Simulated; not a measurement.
Ta: geometry relaxation

The run: geometry relaxation of Ta (1 atom in the cell). Method and program: DFT PBE, scalar-relativistic, plane waves, PAW, no spin polarisation.

The structure derives from an entry of the Crystallography Open Database. It belongs to a series of runs on one base structure; here: relaxed at 7 GPa.

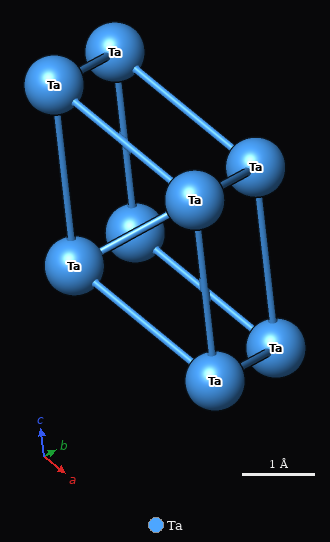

The input geometry (ball-and-stick view of the cell of the calculation, seen slightly off an axis). Near neighbours in the crystal (not all of them lie inside the picture): Ta has 8 Ta at 2.88 Å.

Input file
```yaml
crystal:
  lattice:
    - [-1.6609138578, 1.6609138578, 1.6609138578]
    - [1.6609138578, -1.6609138578, 1.6609138578]
    - [1.6609138578, 1.6609138578, -1.6609138578]
  atoms:
    - { symbol: Ta, position: [0.0, 0.0, 0.0] }
basis:
  ecutwfc: 420
kpoints:
  mp_grid: { grid: [20, 20, 20] }
hamiltonian:
  xc: pbe
scf:
  occupations: { method: fermi_dirac, width: 0.15 }
output:
  forces: true
  stress: true
  eigenvalues: true
relax:
  adjacent_minimum: "off"
  f_tol: 0.001
  max_steps: 60
  cell: { stress_tol: 0.02, p_target: 7.0 }
```

Command:
```bash
dft run input.yaml --threads 1 --pin off --max-ram 3072MiB --backend cpu --events-out ev --progress --plain --runs-dir out
```

Output
```
Engine: dft, x86_64-unknown-linux-gnu
Pseudopotentials: kind: paw
Pseudopotential: Ta, paw, valence charge 13, recommended cutoff 420 eV (normal), Ta.paw
Functional definition: PBE
  parameter kappa = 0.804
  parameter beta = 0.06672455060314922
  exchange = pbe_x(kappa = kappa, mu = beta*pi^2/3)
  correlation = pbe_c(beta = beta)
Crystal: 1 atoms, lattice volume = 18.327 Å³
Basis set: ecut = 420 eV, 369 PW (Γ), exchange–correlation on 40×40×40 points (8 copies of the dense FFT grid, shifted against one another)
Bands: 11, of which v1, the nominal top of the filled ones, is band 7 counted from 1 (6 counted from 0)
Symmetry: 48 space group operations
Space group: Im-3m (ITA 229), of the structure as read, at distance tolerance 2.6e-5 Å
k-points: 256 of 8000
Non-local potential: Ta, projectors of the file, l = 0: 3, l = 1: 2, l = 2: 2, l = 3: 1
PAW form: soft (Blöchl's): semilocal exchange-correlation on the pseudo side does not see the compensation charge
PAW one-centre angular grid: Ta, 590 points (default); XC on 64 Gauss nodes
Initial density: superposition of atomic densities (neutral atoms: chi_scale 0, normalization atom), corrected by the library's trained network
Initial wavefunctions: pseudopotential atomic-orbital guess
Functional: x = pbe(κ = 0.804, μ = 0.2195149727645171), c = pbe(β = 0.06672455060314922)
SCF iter   1: F=—  HF=-9932.299972 eV  |F-HF|=—  |Δ(HF+E_count)|=         —  Δρ=2.05e-3  dr2=1.84e-4  ethr=1.77e-3  ⟨swp⟩=5.1  Hψ=15435  notcnv=0
preconditioner: auto → none  [metal: Δε(μ)=0.015 eV  Ē_g=8.194 eV  σ=0.150 eV  W_gap=0.02  n_scr=0 (ndim 8)  ℏωp=19.4 eV  f_vac=0.000  D(μ)=1.30/eV (n_scr^D=12)]
SCF iter   2: F=—  HF=-9932.299896 eV  |F-HF|=—  |Δ(HF+E_count)|=   7.66e-5  Δρ=9.76e-4  dr2=4.35e-5  ethr=1.42e-6  ⟨swp⟩=2.3  Hψ=6286  notcnv=0
SCF iter   3: F=—  HF=-9932.299968 eV  |F-HF|=—  |Δ(HF+E_count)|=   7.27e-5  Δρ=1.56e-4  dr2=1.02e-6  ethr=3.35e-7  ⟨swp⟩=2.4  Hψ=3518  notcnv=0
iter 4 did not close the SCF: its close was put off for the readings that it lacked (scf_convergence_deferred on its scf_iter line)
SCF iter   4: F=-9932.299969 eV  HF=-9932.299969 eV  |F-HF|=2.60e-8  |Δ(HF+E_count)|=   8.50e-7  Δρ=3.64e-5  dr2=6.91e-8  ethr=7.85e-9  ⟨swp⟩=2.2  Hψ=4479  notcnv=0
iter 5 did not close the SCF: its close was put off for the readings that it lacked (scf_convergence_deferred on its scf_iter line)
SCF iter   5: F=-9932.299969 eV  HF=-9932.299969 eV  |F-HF|=3.61e-9  |Δ(HF+E_count)|=   1.80e-8  Δρ=1.22e-5  dr2=7.37e-9  ethr=5.31e-10  ⟨swp⟩=1.7  Hψ=3147  notcnv=0
SCF iter   6: F=-9932.299969 eV  HF=-9932.299969 eV  |F-HF|=1.82e-12  |Δ(HF+E_count)|=   2.91e-9  Δρ=2.61e-7  dr2=4.20e-12  ethr=5.67e-11  ⟨swp⟩=2.0  Hψ=8650  notcnv=0
SCF 1 converged in 6 iterations: F = -9932.299969 eV  dr2 = 4.20e-12
  greatest PAW one-centre occupation: 0.999 electrons in one spin orbital (limit 2), on the Ta atom at site 0 (counted from 0), in its partial waves of l = 0
relax step   1: F+E_penalty+E_count = -9932.29996917 eV  Δ(F+E_penalty+E_count) = +0.000e0 eV  max|allowed force component| = 0.000e0 eV/Å  Δτ_max = 0.0000 Å  P = -0.004 GPa  Ω = 18.327 Å³  (6 SCF iters, dr2 threshold 1.00e-7 eV, accepted)
Crystal: 1 atoms, lattice volume = 15.904 Å³
Basis set: ecut = 420 eV, 321 PW (Γ), exchange–correlation on 40×40×40 points (8 copies of the dense FFT grid, shifted against one another)
Initial density: handed on by an earlier stage of this run
Initial wavefunctions: those handed on with the density
iter 1 solved again at ethr=1.47e-5 eV; its pass at ethr=3.10e-3 eV (dr2=1.91e-3 eV) is discarded
SCF iter   1: F=—  HF=-9932.057397 eV  |F-HF|=—  |Δ(HF+E_count)|=         —  Δρ=4.25e-3  dr2=1.92e-3  ethr=1.47e-5  ⟨swp⟩=1.1  Hψ=21903  notcnv=0
preconditioner: auto → none  [metal: Δε(μ)=0.005 eV  Ē_g=9.393 eV  σ=0.150 eV  W_gap=0.01  n_scr=0 (ndim 8)  ℏωp=20.8 eV  f_vac=0.000  D(μ)=1.16/eV (n_scr^D=12)]
SCF iter   2: F=—  HF=-9932.058041 eV  |F-HF|=—  |Δ(HF+E_count)|=   6.44e-4  Δρ=1.60e-3  dr2=1.44e-4  ethr=1.47e-5  ⟨swp⟩=2.4  Hψ=3826  notcnv=0
SCF iter   3: F=—  HF=-9932.058460 eV  |F-HF|=—  |Δ(HF+E_count)|=   4.19e-4  Δρ=3.10e-4  dr2=3.49e-6  ethr=1.11e-6  ⟨swp⟩=2.0  Hψ=3472  notcnv=0
SCF iter   4: F=—  HF=-9932.058483 eV  |F-HF|=—  |Δ(HF+E_count)|=   2.27e-5  Δρ=1.39e-5  dr2=2.01e-8  ethr=7.69e-10  ⟨swp⟩=4.3  Hψ=15254  notcnv=0
SCF iter   5: F=-9932.058483 eV  HF=-9932.058483 eV  |F-HF|=8.00e-11  |Δ(HF+E_count)|=   2.35e-9  Δρ=1.67e-6  dr2=2.40e-10  ethr=1.55e-10  ⟨swp⟩=2.0  Hψ=9674  notcnv=0
SCF 2 converged in 5 iterations: F = -9932.058483 eV  dr2 = 2.40e-10
  greatest PAW one-centre occupation: 1.000 electrons in one spin orbital (limit 2), on the Ta atom at site 0 (counted from 0), in its partial waves of l = 0
relax step   2: F+E_penalty+E_count = -9932.05848257 eV  Δ(F+E_penalty+E_count) = +2.415e-1 eV  max|allowed force component| = 0.000e0 eV/Å  Δτ_max = 0.0000 Å  P = +35.812 GPa  Ω = 15.904 Å³  energy of the carried Pulay correction = +8.927e-4 eV  (5 SCF iters, dr2 threshold 1.00e-7 eV, rejected (line search))
Crystal: 1 atoms, lattice volume = 17.797 Å³
iter 1 solved again at ethr=1.30e-5 eV; its pass at ethr=3.10e-3 eV (dr2=1.68e-3 eV) is discarded
SCF iter   1: F=—  HF=-9932.289804 eV  |F-HF|=—  |Δ(HF+E_count)|=         —  Δρ=3.47e-3  dr2=1.61e-3  ethr=1.30e-5  ⟨swp⟩=1.2  Hψ=21960  notcnv=0
preconditioner: auto → none  [metal: Δε(μ)=0.010 eV  Ē_g=8.456 eV  σ=0.150 eV  W_gap=0.02  n_scr=0 (ndim 8)  ℏωp=19.7 eV  f_vac=0.000  D(μ)=1.26/eV (n_scr^D=12)]
SCF iter   2: F=—  HF=-9932.290147 eV  |F-HF|=—  |Δ(HF+E_count)|=   3.43e-4  Δρ=1.28e-3  dr2=1.08e-4  ethr=1.24e-5  ⟨swp⟩=2.4  Hψ=3851  notcnv=0
SCF iter   3: F=—  HF=-9932.290416 eV  |F-HF|=—  |Δ(HF+E_count)|=   2.69e-4  Δρ=2.83e-4  dr2=3.70e-6  ethr=8.33e-7  ⟨swp⟩=2.0  Hψ=3419  notcnv=0
SCF iter   4: F=—  HF=-9932.290439 eV  |F-HF|=—  |Δ(HF+E_count)|=   2.29e-5  Δρ=1.53e-5  dr2=3.00e-8  ethr=2.85e-8  ⟨swp⟩=2.2  Hψ=3789  notcnv=0
SCF iter   5: F=—  HF=-9932.290439 eV  |F-HF|=—  |Δ(HF+E_count)|=   6.55e-8  Δρ=1.30e-6  dr2=1.54e-10  ethr=2.31e-10  ⟨swp⟩=2.4  Hψ=3925  notcnv=0
SCF iter   6: F=-9932.290439 eV  HF=-9932.290439 eV  |F-HF|=1.82e-12  |Δ(HF+E_count)|=  3.27e-11  Δρ=9.29e-8  dr2=5.03e-13  ethr=1.00e-12  ⟨swp⟩=4.0  Hψ=12802  notcnv=0
the search or the solves at the SCF's close seem to have found levels that the self-consistency loop had missed (the run counts 2). By its estimate they hold under 1e-12 electrons; where the run keeps them, the occupations were computed again with them
SCF 3 converged in 6 iterations: F = -9932.290439 eV  dr2 = 5.03e-13
relax step   3: F+E_penalty+E_count = -9932.29043896 eV  Δ(F+E_penalty+E_count) = +9.530e-3 eV  max|allowed force component| = 0.000e0 eV/Å  Δτ_max = 0.0000 Å  P = +6.015 GPa  Ω = 17.797 Å³  energy of the carried Pulay correction = +1.850e-4 eV  (6 SCF iters, accepted)
Crystal: 1 atoms, lattice volume = 17.713 Å³
iter 1 solved again at ethr=4.20e-8 eV; its pass at ethr=3.10e-3 eV (dr2=5.45e-6 eV) is discarded
SCF iter   1: F=—  HF=-9932.287049 eV  |F-HF|=—  |Δ(HF+E_count)|=         —  Δρ=1.36e-4  dr2=2.24e-6  ethr=4.20e-8  ⟨swp⟩=2.6  Hψ=19191  notcnv=0
preconditioner: auto → none  [metal: Δε(μ)=0.009 eV  Ē_g=8.482 eV  σ=0.150 eV  W_gap=0.02  n_scr=0 (ndim 8)  ℏωp=19.7 eV  f_vac=0.000  D(μ)=1.26/eV (n_scr^D=12)]
SCF iter   2: F=—  HF=-9932.287052 eV  |F-HF|=—  |Δ(HF+E_count)|=   3.73e-6  Δρ=5.18e-5  dr2=1.59e-7  ethr=1.72e-8  ⟨swp⟩=2.4  Hψ=3907  notcnv=0
SCF iter   3: F=-9932.287053 eV  HF=-9932.287053 eV  |F-HF|=2.48e-8  |Δ(HF+E_count)|=   4.00e-7  Δρ=1.12e-5  dr2=5.04e-9  ethr=7.69e-10  ⟨swp⟩=5.1  Hψ=12080  notcnv=0
SCF 4 converged in 3 iterations: F = -9932.287053 eV  dr2 = 5.04e-9
relax step   4: F+E_penalty+E_count = -9932.28705272 eV  Δ(F+E_penalty+E_count) = +3.386e-3 eV  max|allowed force component| = 0.000e0 eV/Å  Δτ_max = 0.0000 Å  P = +7.046 GPa  Ω = 17.713 Å³  energy of the carried Pulay correction = +2.148e-4 eV  (3 SCF iters, dr2 threshold 1.00e-7 eV, accepted)
Crystal: 1 atoms, lattice volume = 17.717 Å³
iter 1 solved again at ethr=7.25e-11 eV; its pass at ethr=3.10e-3 eV (dr2=9.42e-9 eV) is discarded
SCF iter   1: F=—  HF=-9932.287212 eV  |F-HF|=—  |Δ(HF+E_count)|=         —  Δρ=7.35e-6  dr2=3.67e-9  ethr=7.25e-11  ⟨swp⟩=2.9  Hψ=19349  notcnv=0
preconditioner: auto → none  [metal: Δε(μ)=0.010 eV  Ē_g=8.481 eV  σ=0.150 eV  W_gap=0.02  n_scr=0 (ndim 8)  ℏωp=19.7 eV  f_vac=0.000  D(μ)=1.26/eV (n_scr^D=12)]
SCF iter   2: F=-9932.287216 eV  HF=-9932.287216 eV  |F-HF|=2.48e-9  |Δ(HF+E_count)|=   3.26e-6  Δρ=3.60e-6  dr2=5.69e-10  ethr=2.83e-11  ⟨swp⟩=4.0  Hψ=7891  notcnv=0
SCF 5 converged in 2 iterations: F = -9932.287216 eV  dr2 = 5.69e-10
relax step   5: F+E_penalty+E_count = -9932.28721563 eV  Δ(F+E_penalty+E_count) = -1.629e-4 eV  max|allowed force component| = 0.000e0 eV/Å  Δτ_max = 0.0000 Å  P = +6.999 GPa  Ω = 17.717 Å³  energy of the carried Pulay correction = +2.135e-4 eV  (2 SCF iters, dr2 threshold 5.36e-9 eV, accepted)
Initial wavefunctions: pseudopotential atomic-orbital guess (no wavefunctions were taken with the density)
iter 1 solved again at ethr=4.18e-8 eV; its pass at ethr=3.10e-3 eV (dr2=5.43e-6 eV) is discarded
SCF iter   1: F=—  HF=-9932.287026 eV  |F-HF|=—  |Δ(HF+E_count)|=         —  Δρ=5.49e-5  dr2=5.88e-8  ethr=4.18e-8  ⟨swp⟩=3.1  Hψ=23697  notcnv=0
SCF iter   2: F=—  HF=-9932.287028 eV  |F-HF|=—  |Δ(HF+E_count)|=   2.61e-6  Δρ=2.69e-5  dr2=1.31e-8  ethr=4.52e-10  ⟨swp⟩=1.9  Hψ=3320  notcnv=0
SCF iter   3: F=—  HF=-9932.287028 eV  |F-HF|=—  |Δ(HF+E_count)|=   2.03e-8  Δρ=1.30e-6  dr2=6.69e-11  ethr=1.01e-10  ⟨swp⟩=2.8  Hψ=4670  notcnv=0
SCF iter   4: F=-9932.287028 eV  HF=-9932.287028 eV  |F-HF|=5.46e-12  |Δ(HF+E_count)|=  7.82e-11  Δρ=9.78e-8  dr2=1.54e-12  ethr=1.00e-12  ⟨swp⟩=4.5  Hψ=11828  notcnv=0
SCF 6 converged in 4 iterations: F = -9932.287028 eV  dr2 = 1.54e-12
relax step   6: F+E_penalty+E_count = -9932.28702824 eV  Δ(F+E_penalty+E_count) = +1.874e-4 eV  max|allowed force component| = 0.000e0 eV/Å  Δτ_max = 0.0000 Å  P = +6.985 GPa  Ω = 17.717 Å³  stress off target by 1.45e-2 GPa  SCF on the basis re-selected at this cell (its energy is not comparable with the rows above)  (4 SCF iters)
```

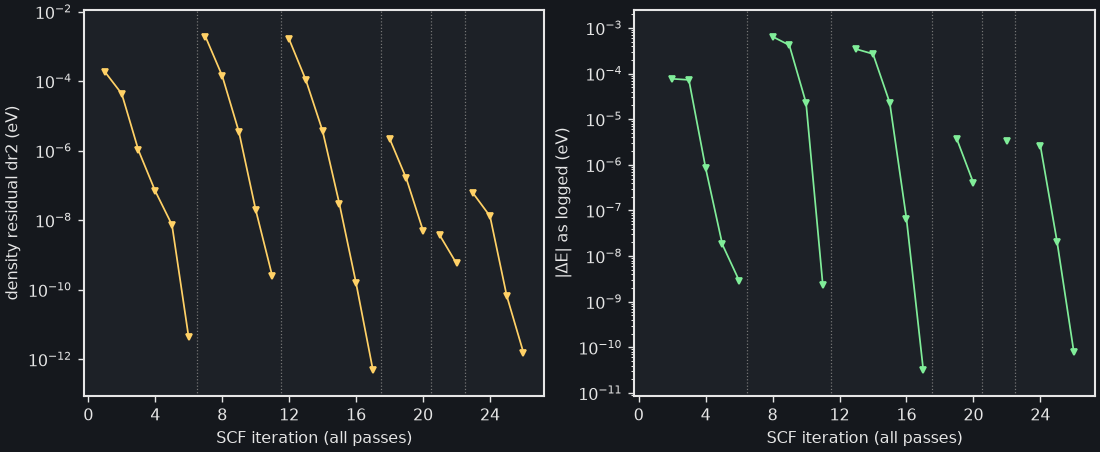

Convergence of the self-consistent field: density residual dr2 and size of the energy change against the SCF iteration. The dotted lines part the SCF passes of the relaxation: geometry steps, rejected trials and re-solves on a re-selected basis. The 6 passes take 2 to 6 iterations each, 26 in all.

```
basis re-selected at this cell: Δ(F+E_penalty+E_count) = +1.874e-4 eV, ΔP = -0.014 GPa vs the last step (what re-selecting the basis moved, of the pressure what is left beyond the Pulay correction that the steps carried, after the strain that the cell walked since its last selection, with what the two solves' SCF thresholds leave and, on support functions, any second-order correction that the steps lacked; it is no measure of the basis error at this ecutwfc). This SCF's stress stands 1.45e-2 GPa from its target on what of the cell is left free (relax.cell.stress_tol is 2.00e-2 GPa) and its largest allowed force component is 0.00e0 eV/Å (relax.f_tol is 1.00e-3 eV/Å): within both
SCF converged after 4 iterations
Free energy (F): -9932.287028 eV
Harris-Foulkes:  -9932.287028 eV  (|F-HF|=5.46e-12)
Internal energy: -9932.194053 eV  (E = F + TS)
E sigma→0 (E₀):  -9932.240541 eV
Entropy (-TS):   -0.092975 eV (-92.975 meV/atom)
Fermi energy:    19.022187 eV
--- Per-component energies (eV) ---
  E_band       = -98.484217
  E_kinetic    = 366.901084
  E_local      = -538.075583  (includes V_loc(G=0)·N_el)
  E_nonlocal   = 15.103726
  E_hartree    = 187.629669
  E_xc         = -218.773670
  E_vxc        = -204.468024  (∫ρ·V_xc dr)
  E_paw        = -8396.811992  (= ΣΔE_a)
  E_vpaw       = -113.204939  (= ΣTr[D̂ρ^β])
  E_aug_tail   = 0.000147  (compensation charges beyond the density's cutoff)
  E_ewald      = -1348.167435
  E_smearing   = -0.092975  (= −TS)
  E_closure    = 0.000000  (closes the sum)
  Σ components = -9932.287028   (vs F -9932.287028, Δ=0.00e0)
--- Forces (eV/Å), atoms counted from 1 ---
  atom   1  Ta     0.00000000    -0.00000000     0.00000000
  max |Σ_I F_I| component: 4.93e-32 eV/Å
--- Stress (GPa, compression-positive) ---
        6.985500       0.000000      -0.000000
       -0.000000       6.985500       0.000000
        0.000000       0.000000       6.985500
  P = ⅓ Tr σ = 6.9855 GPa (69.855 kbar)
--- Band table (eV; the first three rows and the last of 256) ---
  k-point 0: bands = ["-48.0323", "-13.9601", "-13.9601", "-13.9601", "11.0313", "19.7294", "19.7294", "19.7294", "23.0622", "23.0622", "33.6793"]
  k-point 1: bands = ["-48.0293", "-13.9933", "-13.9703", "-13.9603", "11.1454", "19.6539", "19.7088", "19.8416", "22.9344", "23.0619", "33.7844"]
  k-point 2: bands = ["-48.0205", "-14.0887", "-13.9997", "-13.9609", "11.4778", "19.4428", "19.6253", "20.1755", "22.6487", "23.0662", "34.0625"]
  k-point 255: bands = ["-47.8150", "-14.8239", "-14.8239", "-14.8239", "15.0888", "15.0888", "25.9732", "25.9732", "25.9732", "27.7510", "27.7510"]
--- Relaxed structure (5 steps of the walk, 4 accepted, 1 SCFs on fresh bases) ---
  F+E_penalty+E_count = -9932.28702824 eV   max|allowed force component| = 0.000e0 eV/Å   (the final SCF, on the basis selected at the relaxed cell)
  cell:  # Å, volume = 17.7171 Å³
    - [-1.6422701385113592, 1.6422701385113592, 1.6422701385113592]
    - [1.6422701385113592, -1.6422701385113592, 1.6422701385113592]
    - [1.6422701385113592, 1.6422701385113592, -1.6422701385113592]
  atoms:
    - { symbol: Ta, position: [0.0, 0.0, 0.0] }
```

Trajectory as extended XYZ (Å, eV, eV/Å), 6 frames, from step=1 to step=6
```
1
Lattice="-1.6609 1.6609 1.6609 1.6609 -1.6609 1.6609 1.6609 1.6609 -1.6609" Properties=species:S:1:pos:R:3:forces:R:3 step=1 energy=-9932.29997 pressure_GPa=-0.00
Ta    0.0000    0.0000    0.0000    0.0000   0.0000   0.0000
1
Lattice="-1.5842 1.5842 1.5842 1.5842 -1.5842 1.5842 1.5842 1.5842 -1.5842" Properties=species:S:1:pos:R:3:forces:R:3 step=2 energy=-9932.05848 pressure_GPa=35.81 accepted=F
Ta    0.0000    0.0000    0.0000    0.0000   0.0000   0.0000
1
Lattice="-1.6447 1.6447 1.6447 1.6447 -1.6447 1.6447 1.6447 1.6447 -1.6447" Properties=species:S:1:pos:R:3:forces:R:3 step=3 energy=-9932.29044 pressure_GPa=6.02
Ta    0.0000    0.0000    0.0000    0.0000   0.0000   0.0000
1
Lattice="-1.6422 1.6422 1.6422 1.6422 -1.6422 1.6422 1.6422 1.6422 -1.6422" Properties=species:S:1:pos:R:3:forces:R:3 step=4 energy=-9932.28705 pressure_GPa=7.05
Ta    0.0000    0.0000    0.0000    0.0000   0.0000   0.0000
1
Lattice="-1.6423 1.6423 1.6423 1.6423 -1.6423 1.6423 1.6423 1.6423 -1.6423" Properties=species:S:1:pos:R:3:forces:R:3 step=5 energy=-9932.28722 pressure_GPa=7.00
Ta    0.0000    0.0000    0.0000    0.0000   0.0000   0.0000
1
Lattice="-1.6423 1.6423 1.6423 1.6423 -1.6423 1.6423 1.6423 1.6423 -1.6423" Properties=species:S:1:pos:R:3:forces:R:3 step=6 energy=-9932.28703 pressure_GPa=6.99
Ta    0.0000    0.0000    0.0000    0.0000   0.0000   0.0000
```

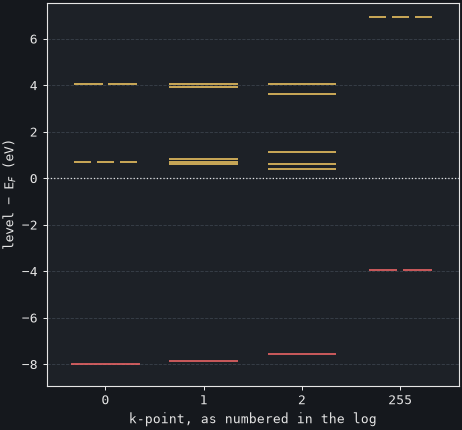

Kohn–Sham levels near the Fermi level (dotted) at the few k-points that the log prints; levels within 0.02 eV of each other stand side by side. The system is metallic on the full mesh.

Key numbers

```csv
quantity,value
outcome,converged
space group (tolerance 0.01 Å),Im-3m (229)
electrons treated,13
free energy,−9932.2870 eV
Fermi energy,19.022 eV
gap on the k-point mesh,none (metallic)
pressure,6.99 GPa
final volume,17.72 Å³
largest force (length of the vector) at the end,under 0.001 eV/Å
final cell,"a = 2.844 Å, b = 2.844 Å, c = 2.844 Å, α = 109.47°, β = 109.47°, γ = 109.47°"
hardware,"1 thread of AMD EPYC (Zen 3), 32 GiB of memory available, shared host"
wall time,13 s
peak memory,0.41 GiB
```

Results for this metal are sensitive to the k-point mesh. Spin–orbit coupling is left out, which matters for Ta. The cell was relaxed to the target pressure of the input; what is minimised is then the enthalpy E + pV.
